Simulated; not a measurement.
## CrCl3: parallel and opposed starts

A self-consistent run ends on one state, which hangs on the start. Several orders of CrCl3 are therefore started and their energies compared.

Calculated with an electronic-structure code; PBEsol with U = 3.5 eV on Cr d; plane-wave spin-polarised DFT, collinear, default PAW files, self-consistent single point.

### Step 1. The starting structure

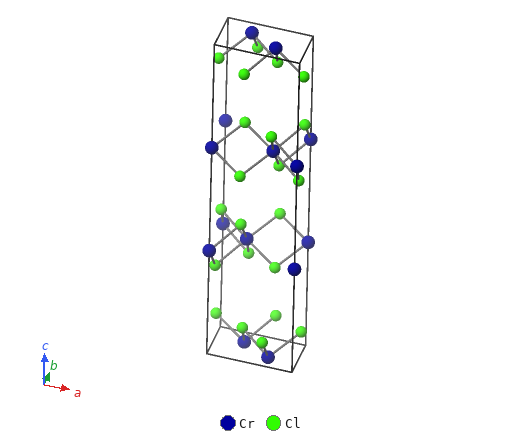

The cell as given, slightly off an axis (chromium blue, chlorine green). This picture shows the conventional cell, with its axes. Bonds to atoms that aren't drawn are left out. Some periodic images of atoms are drawn too.

### Step 2. Order 1, typed as ferro ++

A self-consistent run from these starting moments shows which magnetic state they lead to.

All moments start parallel, the simplest order.

input.yaml reads:

```yaml
crystal:
  lattice:
    - [2.9980550308, 1.7309278791, 5.9617363935]
    - [-2.9980550308, 1.7309278791, 5.9617363935]
    - [0.0, -3.4618557582, 5.9617363935]
  atoms:
    - { symbol: Cr, position: [0.33346941, 0.33346941, 0.33346941], spin: 3.0 }
    - { symbol: Cr, position: [0.66653059, 0.66653059, 0.66653059], spin: 3.0 }
    - { symbol: Cl, position: [0.7189922, 0.07437532, 0.43065408] }
    - { symbol: Cl, position: [0.92562468, 0.56934592, 0.2810078] }
    - { symbol: Cl, position: [0.07437532, 0.43065408, 0.7189922] }
    - { symbol: Cl, position: [0.56934592, 0.2810078, 0.92562468] }
    - { symbol: Cl, position: [0.2810078, 0.92562468, 0.56934592] }
    - { symbol: Cl, position: [0.43065408, 0.7189922, 0.07437532] }
magnetization:
  spin_polarized: true
kpoints:
  mp_grid: { grid: [6, 6, 6] }
hamiltonian:
  xc: pbesol
  hubbard:
    sites: [{ species: Cr, l: d, u_eff: 3.5 }]
    projectors: ortho-atomic
scf:
  occupations: { method: fermi_dirac, width: 0.1 }
checkpoint:
  write: ground.run
  compress: false
  write_wavefunctions: false
  write_every: 100000
```

Started as:

```
dft run input.yaml --threads 8 --pin off --max-ram 15360MiB --backend cpu --events-out ev --progress --plain --runs-dir out
```

Numbers of over 12 decimals in the logs are rounded to 6 here.

The log of the run:

```text
Engine: dft, aarch64-unknown-linux-gnu
Pseudopotentials: kind: paw
Pseudopotential: Cr, paw, valence charge 14, recommended cutoff 420 eV (normal), Cr.paw
Pseudopotential: Cl, paw, valence charge 7, recommended cutoff 420 eV (normal), Cl.paw
Functional definition: PBEsol
  exchange = pbesol_x
  correlation = pbesol_c
Crystal: 8 atoms, lattice volume = 185.628 Å³
Basis set: ecut = 420 eV, 3601 PW (Γ)
Bands: 46, of which v1, the nominal top of the filled ones, is band 35 counted from 1 (34 counted from 0)
Symmetry: 6 space group operations
Space group: R-3 (ITA 148), of the structure as read, at distance tolerance 5.7e-5 Å
Magnetic group: BNS 148.17 (UNI 1247), of the structure as read, at distance tolerance 5.7e-5 Å
k-points: 40 of 216
Non-local potential: Cr, projectors of the file, l = 0: 3, l = 1: 2, l = 2: 3, l = 3: 1
Non-local potential: Cl, projectors of the file, l = 0: 2, l = 1: 2, l = 2: 2
PAW form: soft (Blöchl's): semilocal exchange-correlation on the pseudo side does not see the compensation charge
PAW frozen core: Cr, regenerated for the run's functional, and the local potential with it (the file was generated under x = pbe(κ = 0.804, μ = 0.219515), c = pbe(β = 0.066725))
PAW frozen core: Cl, regenerated for the run's functional, and the local potential with it (the file was generated under x = pbe(κ = 0.804, μ = 0.219515), c = pbe(β = 0.066725))
PAW one-centre angular grid: Cr, 590 points (default); XC on 64 Gauss nodes
PAW one-centre angular grid: Cl, 110 points (default); XC on 64 Gauss nodes
Initial density: superposition of atomic densities (chi_scale 0.1, normalization cell, long waves kept (reshape's long-wave potential 0.17 eV rms))
Starting moments: Σ|m| = 6 μB on 2 of 8 sites
Initial wavefunctions: pseudopotential atomic-orbital guess
Functional: x = pbesol(κ = 0.804, μ = 0.123457), c = pbesol(β = 0.046)
SCF iter   1: F=—  HF=-13070.923022 eV  |F-HF|=—  |Δ(HF+E_count)|=         —  Δρ=6.80e-2 (↑6.80e-2 ↓4.26e-2)  dr2=4.05e1  dr2_m=5.99e-1  M=6.008 μB ∫|m|=7.853 μB  β_m=1.00  ethr=3.10e-3  ⟨swp⟩=8.6  Hψ=16264  notcnv=0
preconditioner: auto → Resta (q_TF=auto, 2.319 Å⁻¹)  ε∞=5.7  [insulator: Δε(μ)=0.727 eV  Ē_g=9.194 eV  σ=0.100 eV  W_gap=0.95  n_scr=34 (ndim 8)  ℏωp=20.0 eV  f_vac=0.070  D(μ)=0.47/eV (n_scr^D=0)  ε∞_Penn≈5.7]
spin=Collinear: Resta preconditioning applied to the charge; magnetization (m = ρ↑ − ρ↓) channel mixes plain (no charge-response kernel on spin).
SCF iter   2: F=—  HF=-13067.229737 eV  |F-HF|=—  |Δ(HF+E_count)|=    3.69e0  Δρ=2.90e-2 (↑2.90e-2 ↓1.34e-2)  dr2=2.69e0  dr2_m=1.76e-1  M=6.000 μB ∫|m|=7.500 μB  β_m=1.00  ethr=3.10e-3  ⟨swp⟩=3.5  Hψ=8486  notcnv=0  defer=145
SCF iter   3: F=—  HF=-13067.592702 eV  |F-HF|=—  |Δ(HF+E_count)|=   3.63e-1  Δρ=1.24e-2 (↑1.14e-2 ↓1.24e-2)  dr2=1.13e0  dr2_m=8.64e-3  M=6.000 μB ∫|m|=7.607 μB  β_m=1.00  ethr=3.10e-3  ⟨swp⟩=2.5  Hψ=6588  notcnv=0  defer=145
SCF iter   4: F=—  HF=-13067.744033 eV  |F-HF|=—  |Δ(HF+E_count)|=   1.51e-1  Δρ=1.00e-2 (↑1.00e-2 ↓3.19e-3)  dr2=3.48e-1  dr2_m=2.79e-2  M=6.000 μB ∫|m|=7.749 μB  β_m=1.00  ethr=1.61e-3  ⟨swp⟩=2.9  Hψ=7237  notcnv=0  defer=145
SCF iter   5: F=—  HF=-13067.869484 eV  |F-HF|=—  |Δ(HF+E_count)|=   1.25e-1  Δρ=1.12e-2 (↑1.12e-2 ↓2.81e-3)  dr2=4.52e-1  dr2_m=3.43e-2  M=6.000 μB ∫|m|=7.444 μB  β_m=0.30  ethr=4.97e-4  ⟨swp⟩=3.1  Hψ=7900  notcnv=0  defer=149
SCF iter   6: F=—  HF=-13067.933232 eV  |F-HF|=—  |Δ(HF+E_count)|=   6.37e-2  Δρ=4.94e-3 (↑4.94e-3 ↓7.74e-4)  dr2=6.31e-2  dr2_m=1.01e-2  M=6.000 μB ∫|m|=7.441 μB  β_m=1.00  ethr=4.97e-4  ⟨swp⟩=2.1  Hψ=4863  notcnv=0  defer=154
SCF iter   7: F=—  HF=-13067.989869 eV  |F-HF|=—  |Δ(HF+E_count)|=   5.66e-2  Δρ=8.87e-4 (↑8.87e-4 ↓5.97e-4)  dr2=1.77e-3  dr2_m=3.87e-4  M=6.000 μB ∫|m|=7.407 μB  β_m=1.00  ethr=9.02e-5  ⟨swp⟩=2.4  Hψ=6210  notcnv=0  defer=154
SCF iter   8: F=—  HF=-13068.019426 eV  |F-HF|=—  |Δ(HF+E_count)|=   2.96e-2  Δρ=7.09e-4 (↑3.80e-4 ↓7.09e-4)  dr2=1.74e-3  dr2_m=1.29e-4  M=6.000 μB ∫|m|=7.364 μB  β_m=0.30  ethr=2.52e-6  ⟨swp⟩=2.0  Hψ=6468  notcnv=0  defer=154
SCF iter   9: F=—  HF=-13068.035764 eV  |F-HF|=—  |Δ(HF+E_count)|=   1.63e-2  Δρ=1.17e-3 (↑1.17e-3 ↓3.55e-4)  dr2=1.84e-3  dr2_m=9.63e-4  M=6.000 μB ∫|m|=7.315 μB  β_m=0.30  ethr=2.49e-6  ⟨swp⟩=2.1  Hψ=5531  notcnv=0  defer=154
SCF iter  10: F=—  HF=-13068.045687 eV  |F-HF|=—  |Δ(HF+E_count)|=   9.92e-3  Δρ=1.06e-3 (↑1.06e-3 ↓4.85e-4)  dr2=9.51e-4  dr2_m=9.97e-4  M=6.000 μB ∫|m|=7.287 μB  β_m=0.30  ethr=2.49e-6  ⟨swp⟩=2.3  Hψ=5323  notcnv=0  defer=154
[...]
SCF iter  12: F=—  HF=-13068.055078 eV  |F-HF|=—  |Δ(HF+E_count)|=   3.58e-3  Δρ=9.50e-4 (↑9.50e-4 ↓5.24e-4)  dr2=5.09e-4  dr2_m=9.20e-4  M=6.000 μB ∫|m|=7.240 μB  β_m=0.30  ethr=4.17e-7  ⟨swp⟩=2.4  Hψ=5127  notcnv=0  defer=154
SCF iter  13: F=—  HF=-13068.057273 eV  |F-HF|=—  |Δ(HF+E_count)|=   2.20e-3  Δρ=8.23e-4 (↑8.23e-4 ↓5.17e-4)  dr2=2.84e-4  dr2_m=7.61e-4  M=6.000 μB ∫|m|=7.222 μB  β_m=0.30  ethr=4.17e-7  ⟨swp⟩=2.5  Hψ=5580  notcnv=0  defer=154
SCF iter  14: F=—  HF=-13068.058649 eV  |F-HF|=—  |Δ(HF+E_count)|=   1.38e-3  Δρ=6.98e-4 (↑6.98e-4 ↓4.95e-4)  dr2=1.32e-4  dr2_m=6.04e-4  M=6.000 μB ∫|m|=7.207 μB  β_m=0.30  ethr=4.06e-7  ⟨swp⟩=2.5  Hψ=5014  notcnv=0  defer=154
SCF iter  15: F=—  HF=-13068.059523 eV  |F-HF|=—  |Δ(HF+E_count)|=   8.74e-4  Δρ=5.25e-4 (↑5.25e-4 ↓4.94e-4)  dr2=4.95e-6  dr2_m=4.41e-4  M=6.000 μB ∫|m|=7.195 μB  β_m=0.30  ethr=1.89e-7  ⟨swp⟩=2.5  Hψ=6042  notcnv=0  defer=154
Mixer restart at iter 15: flushing history
spin-set hold released at iteration 15 (site moments' squared step at or under half its running peak, from the soft ceiling on): the magnetisation degrees of freedom join the quasi-Newton model from the next iteration; the mixer history was flushed
SCF iter  16: F=—  HF=-13068.060106 eV  |F-HF|=—  |Δ(HF+E_count)|=   5.83e-4  Δρ=5.27e-4 (↑5.27e-4 ↓4.11e-4)  dr2=4.06e-5  dr2_m=3.74e-4  M=6.000 μB ∫|m|=7.184 μB  β_m=0.42  ethr=7.07e-9  ⟨swp⟩=2.0  Hψ=6256  notcnv=0  defer=159
SCF iter  17: F=—  HF=-13068.061202 eV  |F-HF|=—  |Δ(HF+E_count)|=   1.10e-3  Δρ=3.12e-4 (↑1.05e-4 ↓3.12e-4)  dr2=2.08e-4  dr2_m=4.54e-5  M=6.000 μB ∫|m|=7.151 μB  β_m=0.49  ethr=7.07e-9  ⟨swp⟩=3.0  Hψ=8243  notcnv=0  defer=159
SCF iter  18: F=—  HF=-13068.061322 eV  |F-HF|=—  |Δ(HF+E_count)|=   1.20e-4  Δρ=8.66e-5 (↑8.66e-5 ↓7.62e-5)  dr2=2.37e-6  dr2_m=1.06e-5  M=6.000 μB ∫|m|=7.127 μB  β_m=0.74  ethr=7.07e-9  ⟨swp⟩=3.3  Hψ=7386  notcnv=0  defer=159
SCF iter  19: F=—  HF=-13068.061337 eV  |F-HF|=—  |Δ(HF+E_count)|=   1.45e-5  Δρ=1.74e-5 (↑1.22e-5 ↓1.74e-5)  dr2=1.93e-6  dr2_m=4.64e-8  M=6.000 μB ∫|m|=7.125 μB  β_m=0.85  ethr=3.39e-9  ⟨swp⟩=2.0  Hψ=6320  notcnv=0  defer=159
SCF iter  20: F=-13068.061337 eV  HF=-13068.061337 eV  |F-HF|=7.19e-8  |Δ(HF+E_count)|=   5.30e-8  Δρ=3.46e-6 (↑3.46e-6 ↓2.21e-6)  dr2=7.49e-8  dr2_m=2.17e-9  M=6.000 μB ∫|m|=7.125 μB  ethr=1.43e-10  ⟨swp⟩=2.0  Hψ=8848  notcnv=0
SCF 1 converged in 20 iterations: F = -13068.061337 eV  dr2 = 7.49e-8
  greatest PAW one-centre occupation: 1.000 electrons in one spin orbital (limit 2), on the Cr atom at site 1 (counted from 0), in its partial waves of l = 0
SCF converged after 20 iterations
Magnetization: 6.0000 μB (38.0000 up, 32.0000 down)
Absolute magnetization: 7.1210 μB (∫|ρ↑−ρ↓|, with the PAW one-centre terms)
Spin contamination: 0.1837 ħ² per cell (⟨S²⟩ above its minimum at these occupations)
Per-site moments (μB) at R_I (Å): [(2.821741, 0.969680), (2.821741, 0.969680), (-0.066369, 0.969680), (-0.066369, 0.969680), (-0.066369, 0.969680), (-0.066369, 0.969680), (-0.066369, 0.969680), (-0.066369, 0.969680)]
Free energy (F): -13068.061337 eV
Harris-Foulkes:  -13068.061337 eV  (|F-HF|=7.19e-8)
Internal energy: -13068.061311 eV  (E = F + TS)
E sigma→0 (E₀):  -13068.061324 eV
Entropy (-TS):   -0.000026 eV (-0.003 meV/atom)
Fermi energy:    4.076429 eV
--- Per-component energies (eV) ---
  E_band       = -833.095784
  E_kinetic    = 1641.174046
  E_local      = -7041.417031  (includes V_loc(G=0)·N_el)
  E_nonlocal   = 338.228205
  E_hartree    = 2887.029647
  E_xc         = -907.706341
  E_vxc        = -1076.152248  (∫ρ·V_xc dr)
  E_hubbard    = 3.787871  (on-site DFT+U / exact-exchange correction)
  E_vhub       = -8.193554  (the Hubbard potential's part of the band-sum identity)
  E_paw        = -6186.381819  (= ΣΔE_a)
  E_vpaw       = -460.771496  (= ΣTr[D̂ρ^β])
  E_aug_tail   = 0.001306  (compensation charges beyond the density's cutoff)
  E_ewald      = -3803.567786
  E_core_change = 0.790592  (= ΣΔE_core)
  E_smearing   = -0.000026  (= −TS)
  E_closure    = 0.000000  (closes the sum)
  Σ components = -13068.061337   (vs F -13068.061337, Δ=0.00e0)
Occupation matrices written to <dir>
```

The job ended after 19 s (8 threads of Arm Neoverse N1, shared host; peak memory 1.1 GiB).

Site moment by atom:

| atom | site moment (μB) |
| --- | --- |
| Cr1 | 2.82 |
| Cr2 | 2.82 |
| Cl3 | -0.07 |
| Cl4 | -0.07 |
| Cl5 | -0.07 |
| Cl6 | -0.07 |
| Cl7 | -0.07 |
| Cl8 | -0.07 |

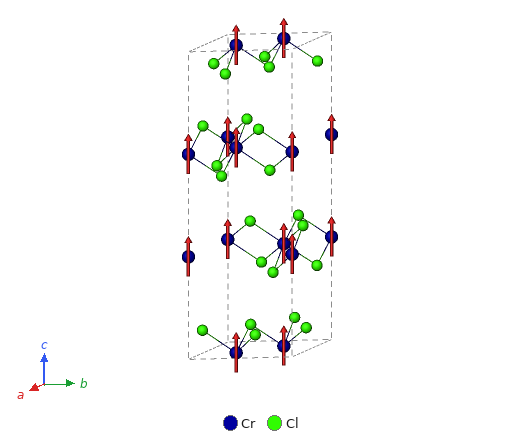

Site moment as arrows, the longest 2.82 μB. Up and down stand for the sign. Arrows give size and sign along the axis of quantisation, drawn up and down the page. Bonds to atoms that aren't drawn are left out. Some periodic images of atoms are drawn too.

The run ends ferromagnetic, with moments up to 2.82 μB.

### Step 3. Start 2: antiferro +−

Opposed moments come next; the k mesh has the same density, so that energies compare.

To compare like with like, the orbital state of the lowest run so far is carried over.

input.yaml reads:

```yaml
crystal:
  lattice:
    - [2.9980550308, 1.7309278791, 5.9617363935]
    - [-2.9980550308, 1.7309278791, 5.9617363935]
    - [0.0, -3.4618557582, 5.9617363935]
  atoms:
    - { symbol: Cr, position: [0.33346941, 0.33346941, 0.33346941], spin: 3.0 }
    - { symbol: Cr, position: [0.66653059, 0.66653059, 0.66653059], spin: -3.0 }
    - { symbol: Cl, position: [0.7189922, 0.07437532, 0.43065408] }
    - { symbol: Cl, position: [0.92562468, 0.56934592, 0.2810078] }
    - { symbol: Cl, position: [0.07437532, 0.43065408, 0.7189922] }
    - { symbol: Cl, position: [0.56934592, 0.2810078, 0.92562468] }
    - { symbol: Cl, position: [0.2810078, 0.92562468, 0.56934592] }
    - { symbol: Cl, position: [0.43065408, 0.7189922, 0.07437532] }
magnetization:
  spin_polarized: true
kpoints:
  mp_grid: { grid: [6, 6, 6] }
hamiltonian:
  xc: pbesol
  hubbard:
    occupation_matrices:
      a0_more:
        matrix:
          - [0.9876, 0.0, 0.0, 0.0, 0.0]
          - [0.0, 0.6132, 0.0, 0.2643, -0.0004]
          - [0.0, 0.0, 0.6132, -0.0004, -0.2643]
          - [0.0, 0.2643, -0.0004, 0.8028, 0.0]
          - [0.0, -0.0004, -0.2643, 0.0, 0.8028]
      a0_less:
        matrix:
          - [0.0663, 0.0, 0.0, 0.0, 0.0]
          - [0.0, 0.1813, 0.0, -0.0781, 0.0001]
          - [0.0, 0.0, 0.1813, 0.0001, 0.0781]
          - [0.0, -0.0781, 0.0001, 0.1285, 0.0]
          - [0.0, 0.0001, 0.0781, 0.0, 0.1285]
      a1_more:
        matrix:
          - [0.9876, 0.0, 0.0, 0.0, 0.0]
          - [0.0, 0.6132, 0.0, 0.2643, -0.0004]
          - [0.0, 0.0, 0.6132, -0.0004, -0.2643]
          - [0.0, 0.2643, -0.0004, 0.8028, 0.0]
          - [0.0, -0.0004, -0.2643, 0.0, 0.8028]
      a1_less:
        matrix:
          - [0.0663, 0.0, 0.0, 0.0, 0.0]
          - [0.0, 0.1813, 0.0, -0.0781, 0.0001]
          - [0.0, 0.0, 0.1813, 0.0001, 0.0781]
          - [0.0, -0.0781, 0.0001, 0.1285, 0.0]
          - [0.0, 0.0001, 0.0781, 0.0, 0.1285]
    sites:
      - { site: 0, l: d, u_eff: 3.5, starting_ns: [{ spin: up, occupation_matrix: a0_more }, { spin: down, occupation_matrix: a0_less }] }
      - { site: 1, l: d, u_eff: 3.5, starting_ns: [{ spin: up, occupation_matrix: a1_less }, { spin: down, occupation_matrix: a1_more }] }
    projectors: ortho-atomic
scf:
  occupations: { method: fermi_dirac, width: 0.1 }
  lower_state_search: "off"
checkpoint:
  write: ground.run
  compress: false
  write_wavefunctions: false
  write_every: 100000
```

The log of the run:

```text
[...]
Crystal: 8 atoms, lattice volume = 185.628 Å³
Basis set: ecut = 420 eV, 3601 PW (Γ)
Bands: 46, of which v1, the nominal top of the filled ones, is band 35 counted from 1 (34 counted from 0)
Symmetry: 3 space group operations
[...]
k-points: 40 of 216 (time reversal used)
[...]
Starting moments: Σ|m| = 6 μB on 2 of 8 sites
Starting magnetic order: antiferromagnet; an inversion exchanges its spin sublattices: spin-degenerate at every k-point
[...]
SCF iter   1: F=—  HF=-13070.730953 eV  |F-HF|=—  |Δ(HF+E_count)|=         —  Δρ=4.74e-2 (↑4.74e-2 ↓4.74e-2)  dr2=2.94e1  dr2_m=4.17e-1  M=-0.000 μB ∫|m|=7.162 μB  β_m=1.00  ethr=3.10e-3  ⟨swp⟩=8.5  Hψ=16336  notcnv=0
[...]
SCF iter   9: F=—  HF=-13068.010996 eV  |F-HF|=—  |Δ(HF+E_count)|=   2.97e-3  Δρ=3.45e-4 (↑3.45e-4 ↓3.45e-4)  dr2=2.81e-4  dr2_m=1.42e-4  M=-0.000 μB ∫|m|=6.996 μB  β_m=0.30  ethr=9.24e-7  ⟨swp⟩=2.1  Hψ=6030  notcnv=0  defer=320
[...]
spin-set hold released at iteration 9 (site moments contracting): the magnetisation degrees of freedom join the quasi-Newton model from the next iteration; the mixer history was flushed
SCF iter  10: F=—  HF=-13068.012489 eV  |F-HF|=—  |Δ(HF+E_count)|=   1.49e-3  Δρ=2.32e-4 (↑2.32e-4 ↓2.32e-4)  dr2=3.75e-5  dr2_m=8.19e-5  M=-0.000 μB ∫|m|=6.991 μB  β_m=0.64  ethr=4.02e-7  ⟨swp⟩=2.0  Hψ=5038  notcnv=0  defer=320
[...]
SCF iter  15: F=-13068.014342 eV  HF=-13068.014342 eV  |F-HF|=6.94e-9  |Δ(HF+E_count)|=   1.62e-8  Δρ=7.20e-7 (↑7.18e-7 ↓7.20e-7)  dr2=6.59e-9  dr2_m=3.10e-10  M=-0.000 μB ∫|m|=6.960 μB  ethr=1.43e-10  ⟨swp⟩=2.1  Hψ=6807  notcnv=0
SCF 1 converged in 15 iterations: F = -13068.014342 eV  dr2 = 6.59e-9
[...]
SCF converged after 15 iterations
Magnetization: -0.0000 μB (35.0000 up, 35.0000 down)
Absolute magnetization: 6.9534 μB (∫|ρ↑−ρ↓|, with the PAW one-centre terms)
[...]
Per-site moments (μB) at R_I (Å): [(2.787833, 0.969680), (-2.787833, 0.969680), (7.662292725695693e-5, 0.969680), (-7.662071117029718e-5, 0.969680), (7.66229272564592e-5, 0.969680), (-7.662071117024557e-5, 0.969680), (-7.662071117041963e-5, 0.969680), (7.662292725669323e-5, 0.969680)]
Free energy (F): -13068.014342 eV
[...]
Internal energy: -13068.014325 eV  (E = F + TS)
E sigma→0 (E₀):  -13068.014333 eV
Entropy (-TS):   -0.000017 eV (-0.002 meV/atom)
Fermi energy:    4.035282 eV
[...]
--- Specified on-site occupations, and those of the state reported ---
  electrons in the specified blocks: 9.0110 specified, 9.0116 found
  site 0 (l=d) ↑: largest change of an orbital's occupation 0.0097; electrons 3.8196 specified, 3.8026 found; spectral distance 0.0131
  site 1 (l=d) ↓: largest change of an orbital's occupation 0.0097; electrons 3.8196 specified, 3.8026 found; spectral distance 0.0131
[...]
Occupation matrices written to <dir>
```

Wall time 23 s (8 threads); peak memory 1 GiB.

Site moment by atom:

| atom | site moment (μB) |
| --- | --- |
| Cr1 | 2.79 |
| Cr2 | -2.79 |
| Cl3 | 0.00 |
| Cl4 | 0.00 |
| Cl5 | 0.00 |
| Cl6 | 0.00 |
| Cl7 | 0.00 |
| Cl8 | 0.00 |

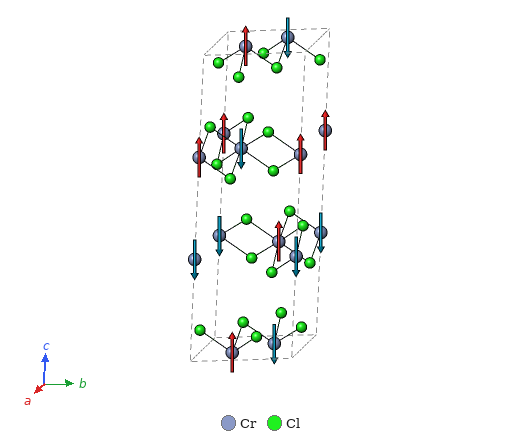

Site moment as arrows, the longest 2.79 μB. Up and down stand for the sign. Arrows give size and sign along the axis of quantisation, drawn up and down the page. The two directions have two colours. Bonds to atoms that aren't drawn are left out. Some periodic images of atoms are drawn too.

The run ends antiferromagnetic, with moments up to 2.79 μB, 5.87 meV an atom above the first run in free energy.

(Continued in part 2 of 2.)

[Logs and program files are shortened in this print: banners, set-up blocks, solver, clock and traceback lines can be left out without a mark of their own.]

[Logs are printed without paths, hosts, clocks, repeated set-up lines and the standing remarks that a program may print on its own settings, such as how far it seeks lower states.]

[Hosts, paths, dates, database ids (printed as entryN), source tags and the programs' standing remarks are cut or masked in the printed files.]

[Where a cell is said to come from a database of computed structures, the database is the Materials Project.]
